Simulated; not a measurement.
# KF: thermal expansion from first principles

Carobbiite (KF) in the cubic space group Fm3̄m, with a = 5.162 Å. Computed with LDA phonons from the program in the quasi-harmonic approximation.

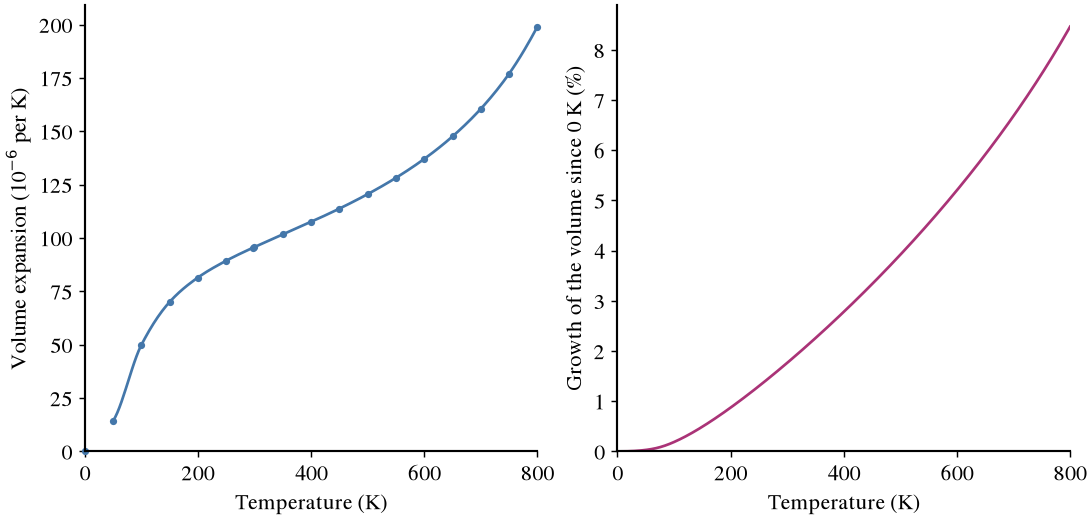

At 300 K the volume grows by 95.8 × 10⁻⁶ per kelvin, which is 31.9 × 10⁻⁶ for a length. From 0 to 800 K the volume grows by 8.46 % in all. These are quasi-harmonic values: phonons at several volumes, no other anharmonic effects.

The run (DFPT phonons and thermal expansion, LDA, KF, 2 atoms, k-mesh 8×8×8, cutoff 487.2 eV, q-mesh 4×4×4) took 9.4 min on 4 threads of Arm Neoverse V1, shared host.
